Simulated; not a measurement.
# Sr on the Si site in Si₃N₄: how the atoms around it move

Sr on the Si site in Si₃N₄, a crystal with space group P6₃/m: neutral, in a supercell of 126 atoms. The atoms were relaxed with PBEsol.

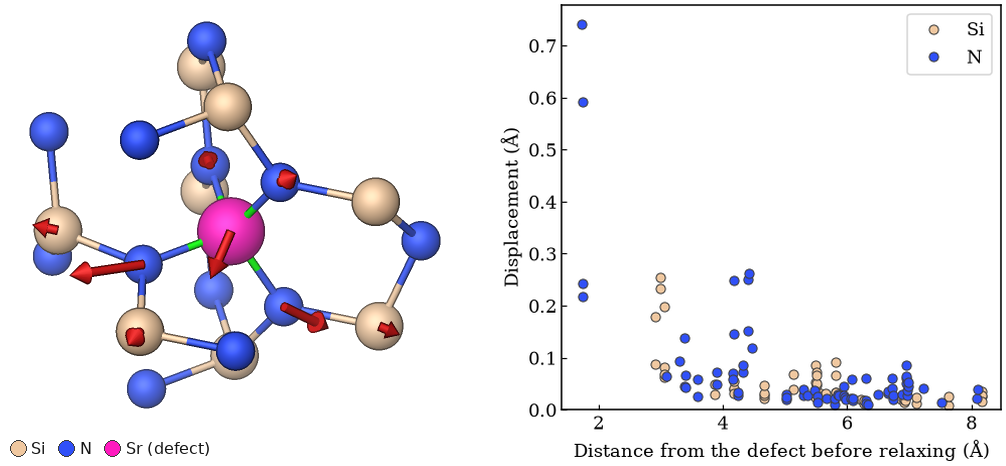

Left: the surroundings of the defect before relaxing, with arrows 2 times as long as the displacements. Right: how far each other atom moves.

The nearest neighbours of the Sr atom are four N. Their distance from it grows from 1.74 to 2.22 Å on average. They don't all do so alike: afterwards they lie between 2.17 and 2.26 Å away. Sr itself leaves the site's centre by 0.46 Å. The largest displacement of another atom is 0.74 Å; beyond 4.4 Å, half the shortest distance between a defect and its periodic image, no atom moves by more than 0.27 Å.

Cost of the run (relaxation of atoms, PBEsol, SrSi53N72, 126 atoms, k-mesh 1×1×1, cutoff 420 eV): 7.4 min of wall time on 4 threads of Arm Neoverse V1, shared host.
